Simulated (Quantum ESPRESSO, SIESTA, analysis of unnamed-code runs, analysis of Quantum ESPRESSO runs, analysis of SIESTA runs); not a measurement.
# Levels of P_C in SiC (F-43m), rung by rung (SIESTA and Quantum ESPRESSO), part 3 of 3

We place the charge-transition levels of P_C in SiC (F-43m) with atom-centred orbitals, then repeat the energies at other levels of method to see what holds. Model: a cell of 54 host atoms with 1 C taken out and 1 P put in.

SIESTA and Quantum ESPRESSO ; SIESTA numerical-orbital DFT, PBEsol, DZP basis, PseudoDojo 0.4.1 potentials converted to PSML; charged supercells in a uniform background, point-charge correction with alignment at far sites.

So far. Step 2 (Band edges): The gap at this level is 1.23 eV. Step 3 (Relaxing each charge state): Against the host's sites the lattice moves most at charge −1 (0.26 Å); the smallest move among the states is 0.25 Å.

## 4. Corrections and levels

A charged cell interacts with its images and the background. The point-charge term, screened by the static dielectric constant, takes that out, and the potential far from the defect is aligned with the host's. Chemical potentials: C (diamond), P (black phosphorus) and Si (diamond), run alike.

By state, in eV; the first energy still holds the atoms taken out or put in:

```
charge  moment (μB)  energy over the host, electrons at the valence top  point-charge term  potential shift at far sites  its spread  correction
    −1            0                                             -20.976              0.241                         0.026       0.073       0.214
     0            1                                             -22.679              0.000                             -           -       0.000
    +1            0                                             -24.364              0.241                        -0.118       0.068       0.122
```

Potentials at atomic sites for charge −1, some of the atoms; distances and the model charge refer to the site on which the defect was built:

```
atom  distance from that site (Å)  potential less the host's (eV)  point-charge model (eV)
Si33                        2.136                          -0.426                    0.188
 C44                        3.127                          -0.268                    0.011
 C24                        3.129                          -0.269                    0.011
 C46                        3.133                          -0.238                    0.010
Si51                        3.634                          -0.012                   -0.036
Si31                        3.638                          -0.021                   -0.036
 C42                        4.374                          -0.031                   -0.081
 Si9                        4.766                          -0.128                   -0.067
  C8                        5.353                          -0.074                   -0.081
 C20                        5.357                          -0.074                   -0.081
 Si5                        5.680                           0.015                   -0.099
```

Over the charge states the far sites scatter by a standard deviation of up to 0.07 eV about the model once its mean shift is taken off, which is the uncertainty of the alignment.

Limit set by the element alone; other compounds of these elements are not counted. Chemical potentials from the elements' reference states: C 0.00 eV, Si -0.50 eV, P 0.00 eV. Formation energies (C-rich), with the Fermi level at the valence top and at the conduction bottom (gap 1.23 eV):

```
charge  at valence top (eV)  at conduction bottom (eV)  correction included (eV)
    +1                 0.69                       1.93                      0.12
     0                 2.26                       2.26                      0.00
    −1                 4.17                       2.94                      0.21
```

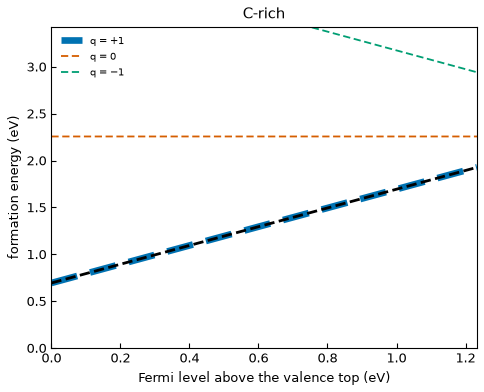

Formation energy against Fermi level; the thick line follows the lowest charge state.

Limit set by the element alone; other compounds of these elements are not counted. Chemical potentials from the elements' reference states: Si 0.00 eV, C -0.50 eV, P 0.00 eV. Formation energies (Si-rich), with the Fermi level at the valence top and at the conduction bottom (gap 1.23 eV):

```
charge  at valence top (eV)  at conduction bottom (eV)  correction included (eV)
    +1                 0.19                       1.43                      0.12
     0                 1.76                       1.76                      0.00
    −1                 3.67                       2.44                      0.21
```

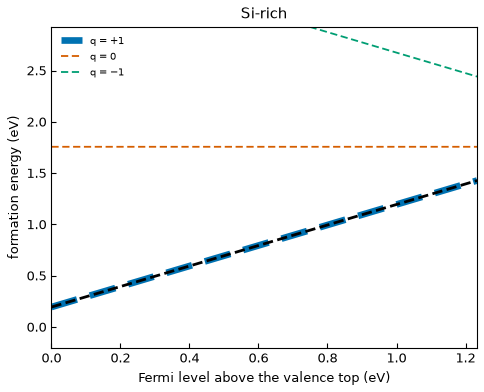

Formation energy against Fermi level; the thick line follows the lowest charge state.

So at this level: (+1/0) at 1.56 eV (1.68 without the correction) and (0/−1) at 1.92 eV (1.70 without the correction), in a gap of 1.23 eV. (+1/0) and (0/−1) lie outside the gap, so the charge beyond is not the lowest at any Fermi level in the gap, within the error of the correction. At charge 0, 59 % of the majority spin lies within 4 Å of the centre, against 59 % for an even spread, which points to a carrier spread as in a band; the levels next to it are then no levels of a bound state.

## 5. Quantum ESPRESSO, plane waves, PBEsol, 2×2×2

The same functional and the same PseudoDojo potentials in plane waves, on the same structures: what changes is the basis alone.

The input, pw.in:

```
&CONTROL
  calculation = 'scf'
  prefix = 'pwscf'
  outdir = './tmp'
  pseudo_dir = './pseudo'
  tprnfor = .true.
  disk_io = 'low'
/
&SYSTEM
  ibrav = 0
  nat = 54
  ntyp = 3
  ecutwfc = 82
  nbnd = 113
  occupations = 'smearing'
  smearing = 'fd'
  degauss = 0.00073499
  tot_charge = -1
  nosym = .true.
/
&ELECTRONS
  conv_thr = 5d-08
  electron_maxstep = 100
  mixing_beta = 0.5
/
ATOMIC_SPECIES
Si    28.0850 Si.upf
C     12.0110 C.upf
P     30.9738 P.upf
CELL_PARAMETERS angstrom
   0.0000030000    6.5644080000    6.5644080000
   6.5644080000    0.0000030000    6.5644080000
   6.5644080000    6.5644080000    0.0000030000
ATOMIC_POSITIONS crystal
Si     0.0001753399   -0.0002335319   -0.0012391067
C      0.0833953155    0.0831904226    0.0825833608
[... 13 atom lines left out ...]
C      0.0800920459    0.7527892667    0.4162751424
[... 10 atom lines left out ...]
Si     0.3222442175    0.3213957019    0.3214485627
P      0.4163768273    0.4153905993    0.4170993604
Si     0.3218987835    0.3220137977    0.7001277319
[... 3 atom lines left out ...]
Si     0.3234851421    0.6984129535    0.3220449506
[... 11 atom lines left out ...]
Si     0.6994252311    0.3219305457    0.3225499469
[... 8 atom lines left out ...]
C      0.7502079969    0.7496812165    0.7493060112
K_POINTS automatic
2 2 2 1 1 1
```

The input, pp_potential.in:

```
&INPUTPP
  prefix = 'pwscf'
  outdir = './tmp'
  filplot = 'potential.dat'
  plot_num = 11
/
&PLOT
  nfile = 1
  filepp(1) = 'potential.dat'
  iflag = 3
  output_format = 6
  fileout = 'potential.cube'
/
```

Launch:

```sh
OMP_NUM_THREADS=1 pw.x -in pw.in > pw.out
OMP_NUM_THREADS=1 pp.x -in pp_potential.in > pp_potential.out
```

What it wrote:

```text
This program is part of the open-source Quantum ESPRESSO suite
     for quantum simulation of materials; please cite
         "P. Giannozzi et al., J. Phys.:Condens. Matter 21 395502 (2009);
         "P. Giannozzi et al., J. Phys.:Condens. Matter 29 465901 (2017);
         "P. Giannozzi et al., J. Chem. Phys. 152 154105 (2020);
          URL
     in publications or presentations arising from this work. More details at

     Subspace diagonalization in iterative solution of the eigenvalue problem:
     a serial algorithm will be used

     G-vector sticks info
     --------------------
     sticks:   dense  smooth     PW     G-vecs:    dense   smooth      PW
     Sum        6961    6961   1813               383135   383135   51253

     Using Slab Decomposition

     bravais-lattice index     =            0
     lattice parameter (alat)  =      17.5432  a.u.
     unit-cell volume          =    3817.7985 (a.u.)^3
     number of atoms/cell      =           54
     number of atomic types    =            3
     number of electrons       =       218.00
     number of Kohn-Sham states=          113
     kinetic-energy cutoff     =      82.0000  Ry
     charge density cutoff     =     328.0000  Ry
     scf convergence threshold =      5.0E-08
     mixing beta               =       0.5000
     number of iterations used =            8  plain     mixing
     Exchange-correlation= PBESOL
                           (   1   4  10   8   0   0   0)

     celldm(1)=  17.543225  celldm(2)=   0.000000  celldm(3)=   0.000000
     celldm(4)=   0.000000  celldm(5)=   0.000000  celldm(6)=   0.000000

     crystal axes: (cart. coord. in units of alat)
               a(1) = (   0.000000   0.707107   0.707107 )
               a(2) = (   0.707107   0.000000   0.707107 )
               a(3) = (   0.707107   0.707107   0.000000 )

     reciprocal axes: (cart. coord. in units 2 pi/alat)
               b(1) = ( -0.707107  0.707107  0.707107 )
               b(2) = (  0.707107 -0.707107  0.707107 )
               b(3) = (  0.707107  0.707107 -0.707107 )

     PseudoPot. # 1 for Si read from file:
     Si.upf
     Pseudo is Norm-conserving + core correction, Zval =  4.0
     Generated using ONCVPSP code by D. R. Hamann
     Using radial grid of 1510 points,  6 beta functions with:
                l(1) =   0
                l(2) =   0
                l(3) =   1
                l(4) =   1
                l(5) =   2
                l(6) =   2

     PseudoPot. # 2 for C  read from file:
     C.upf
     Pseudo is Norm-conserving + core correction, Zval =  4.0
     Generated using ONCVPSP code by D. R. Hamann
     Using radial grid of 1248 points,  4 beta functions with:
[...]
PseudoPot. # 3 for P  read from file:
     P.upf
     Pseudo is Norm-conserving + core correction, Zval =  5.0
     Generated using ONCVPSP code by D. R. Hamann
     Using radial grid of 1298 points,  6 beta functions with:
[...]
l(4) =   1
                l(5) =   2
                l(6) =   2

     atomic species   valence    mass     pseudopotential
     Si                4.00    28.08500     Si( 1.00)
     C                 4.00    12.01100     C ( 1.00)
     P                 5.00    30.97380     P ( 1.00)

     No symmetry found

   Cartesian axes

     site n.     atom                  positions (alat units)
         1        Si     tau(   1) = (  -0.0010413  -0.0007522  -0.0000411  )
         2        C      tau(   2) = (   0.1172198   0.1173647   0.1177939  )
         3        Si     tau(   3) = (   0.2351574   0.2357518   0.0004560  )
         4        C      tau(   4) = (   0.3529950   0.3537648   0.1178380  )
         5        Si     tau(   5) = (   0.4708295   0.4711176  -0.0001730  )
         6        C      tau(   6) = (   0.5886433   0.5887362   0.1181842  )
         7        Si     tau(   7) = (   0.2356446  -0.0000713   0.2356963  )
[...]
iteration #  3     ecut=    82.00 Ry     beta= 0.50
     Davidson diagonalization with overlap
     ethr =  1.90E-04,  avg # of iterations = 12.0

     total energy              =    -554.66638438 Ry
     estimated scf accuracy    <       0.11613917 Ry

     iteration #  4     ecut=    82.00 Ry     beta= 0.50
     Davidson diagonalization with overlap
     ethr =  5.33E-05,  avg # of iterations =  7.8

     total energy              =    -554.68015882 Ry
     estimated scf accuracy    <       0.02038560 Ry

     iteration #  5     ecut=    82.00 Ry     beta= 0.50
     Davidson diagonalization with overlap
     c_bands:  1 eigenvalues not converged
     ethr =  9.35E-06,  avg # of iterations = 11.8

     total energy              =    -554.68253260 Ry
     estimated scf accuracy    <       0.00937255 Ry

     iteration #  6     ecut=    82.00 Ry     beta= 0.50
     Davidson diagonalization with overlap
     ethr =  4.30E-06,  avg # of iterations =  2.0

     total energy              =    -554.68208731 Ry
     estimated scf accuracy    <       0.00173309 Ry

[...]
total energy              =    -554.68296729 Ry
[...]
total energy              =    -554.68292815 Ry
[...]
total energy              =    -554.68298024 Ry
[...]
iteration # 10     ecut=    82.00 Ry     beta= 0.50
     Davidson diagonalization with overlap
     ethr =  1.31E-08,  avg # of iterations =  2.0

     total energy              =    -554.68298055 Ry
     estimated scf accuracy    <       0.00000385 Ry

     iteration # 11     ecut=    82.00 Ry     beta= 0.50
     Davidson diagonalization with overlap
     ethr =  1.77E-09,  avg # of iterations =  5.8

     total energy              =    -554.68298243 Ry
     estimated scf accuracy    <       0.00000177 Ry

     iteration # 12     ecut=    82.00 Ry     beta= 0.50
     Davidson diagonalization with overlap
     ethr =  8.11E-10,  avg # of iterations =  4.5

     End of self-consistent calculation

          k = 0.1768 0.1768 0.1768 ( 47834 PWs)   bands (ev):

    -5.8663  -4.8113  -4.1718  -4.1708  -4.0898  -3.7958  -3.7950  -3.7235
    -3.5142  -3.5136  -3.4388  -2.9667  -2.5226  -2.5219  -2.4159  -2.1130
    -2.1123  -2.0053  -1.4572  -1.3533  -1.3526  -1.3359  -1.3353  -1.2201
    -1.1427  -1.1423  -0.9700   1.5463   1.9977   2.0044   2.0703   2.1033
     2.1073   2.1140   2.1164   2.1754   2.1785   2.3802   2.4086   2.4097
     2.6959   2.7050   2.7052   3.3435   3.3442   3.4263   3.8297   3.8313
[...]
12.3641

          k =-0.1768-0.1768 0.5303 ( 47855 PWs)   bands (ev):

[...]
12.8115

          k =-0.1768 0.5303-0.1768 ( 47855 PWs)   bands (ev):

[...]
12.8088

          k =-0.5303 0.1768 0.1768 ( 47855 PWs)   bands (ev):

[...]
7.4682   7.4737   7.5589   7.6080   7.7589   7.7994   7.8365   7.8630
     7.8927   7.9372   7.9691   8.0706   8.1889   8.2332   8.5198   8.6830
     8.7360   8.7772   9.0282   9.2472  11.0415  12.2056  12.3075  12.7172
    12.8100

     the Fermi energy is    11.5875 ev

!    total energy              =    -554.68298271 Ry
     estimated scf accuracy    <       0.00000003 Ry
     smearing contrib. (-TS)   =      -0.00000174 Ry
     internal energy E=F+TS    =    -554.68298097 Ry

     The total energy is F=E-TS. E is the sum of the following terms:
     one-electron contribution =     155.71949526 Ry
     hartree contribution      =      61.14964946 Ry
     xc contribution           =    -203.45378190 Ry
     ewald contribution        =    -568.09834379 Ry

     convergence has been achieved in  12 iterations

     Forces acting on atoms (cartesian axes, Ry/au):

     atom    1 type  1   force =     0.00021583    0.00042491   -0.00022978
     atom    2 type  2   force =     0.00005952    0.00053515    0.00024031
     atom    3 type  1   force =     0.00009849    0.00006838   -0.00061874
     atom    4 type  2   force =     0.00027990   -0.00021856   -0.00022805
     atom    5 type  1   force =     0.00001120    0.00035175   -0.00028084
     atom    6 type  2   force =     0.00001960    0.00056054   -0.00004390
[...]
atom   52 type  2   force =     0.00009450   -0.00045749    0.00004242
     atom   53 type  1   force =     0.00015835    0.00025030   -0.00024174
     atom   54 type  2   force =     0.00021983    0.00043714    0.00048881

     Total force =     0.008193     Total SCF correction =     0.000264

=------------------------------------------------------------------------------=
   JOB DONE.
=------------------------------------------------------------------------------=
```

On the kept structures the largest force at this level is 0.08 eV/Å, so they are close to rest here too.

At charge 0 filled and empty levels, counted over both spins and all k-points, touch or overlap: the last carrier shares a level or a band, or the held moment keeps an electron of one spin above an empty level of the other.

By state, in eV; the first energy still holds the atoms taken out or put in:

```
charge  moment (μB)  energy over the host, electrons at the valence top  point-charge term  potential shift at far sites  its spread  correction
    −1            0                                             -20.898              0.241                         0.224       0.072       0.017
     0            1                                             -22.814              0.000                             -           -       0.000
    +1            0                                             -24.710              0.241                         0.078       0.068       0.319
```

Against the first level the gap goes from 1.23 to 1.25 eV, and the level that moves most, (0/−1), from 1.92 to 1.93 eV.

## 6. Side by side

Gap and levels in eV, each above its own valence top:

```
                             level of method   gap  (+1/0)  (0/−1)           runs
                  SIESTA, PBEsol, DZP, 2×2×2  1.23    1.56    1.92    relaxations
Quantum ESPRESSO, plane waves, PBEsol, 2×2×2  1.25    1.58    1.93  single points
```

Values below zero or above the gap of their row lie outside the gap.

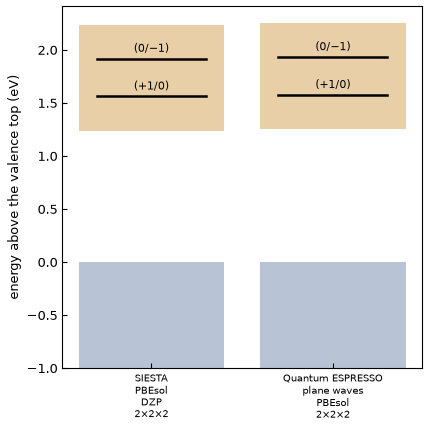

Transition levels between the valence band (below) and the conduction band (above), by level of method.

## 7. What came out

```json
{
  "gap of the host (SIESTA, PBEsol)": "1.23 eV",
  "largest difference in a level, orbitals against plane waves": "0.02 eV",
  "difference in the gap, orbitals less plane waves": "-0.02 eV"
}
```

In words: At the level trusted most (SIESTA, PBEsol, DZP, 2×2×2) no transition falls inside the gap of 1.23 eV: charge +1 is lowest across it. Orbitals and plane waves agree on the levels within 0.02 eV ((0/−1) differs most) and on the gap within 0.02 eV, so the orbital basis serves for these levels. Of the charges placed (−1, 0 and +1), +1 is the lowest from 0.02 eV above the valence top to 0.02 eV below the conduction bottom, a gap of 1.23 eV. (+1/0) and (0/−1) reach a band edge before or after the correction; the carrier may then sit in a band, where the point-charge correction doesn't apply and the value depends on how these k-points fill the band, which is not corrected here. Only the charges −1, 0 and +1 were placed; others may be stable too. Compounds of P with the host's elements are not counted; they lower the chemical potential of the dopant and raise these formation energies. Keep in mind: PBEsol makes the gap too small and tends to spread out bound carriers.

Computed beside measured:

| quantity | measured | PBEsol PseudoDojo, SIESTA | PBEsol PseudoDojo, Quantum ESPRESSO |
| --- | --- | --- | --- |
| band gap (gap on the k-mesh) (eV) | 2.4 | 1.23 (-1.17 eV) | 1.25 (-1.15 eV) |

Measured values from pmc:7200658 (2020).

**Verdict.** For the band gap, of the levels listed nearest comes PBEsol PseudoDojo, Quantum ESPRESSO (-1.15 eV) and farthest PBEsol PseudoDojo, SIESTA (-1.17 eV). Local and semilocal functionals usually give gaps below the measured ones. The computed gap is read on a k-mesh, which can miss the band edges. Zero-point and thermal motion shift the measured gap.

[Logs are printed without paths, hosts, clocks, repeated set-up lines and the standing remarks that a program may print on its own settings, such as how far it seeks lower states.]

[Hosts, paths, dates, database ids (printed as entryN), source tags and the programs' standing remarks are cut or masked in the printed files.]

[For some hosts the program warned that the k-mesh of the response run may be too coarse for force constants and the static dielectric constant; such warnings are not shown here.]

[Charge tables in the logs are Mulliken or Hirshfeld populations, whose sizes and signs can differ; where basis functions stand at a vacancy, SIESTA counts their charge against the missing atom's valence.]

[In relaxation paths of CP2K, step 0 can be the structure after the first move, since the trajectory file begins there, and the last row can be the final structure solved once more.]

[This study's Quantum ESPRESSO runs used version 7.5.]
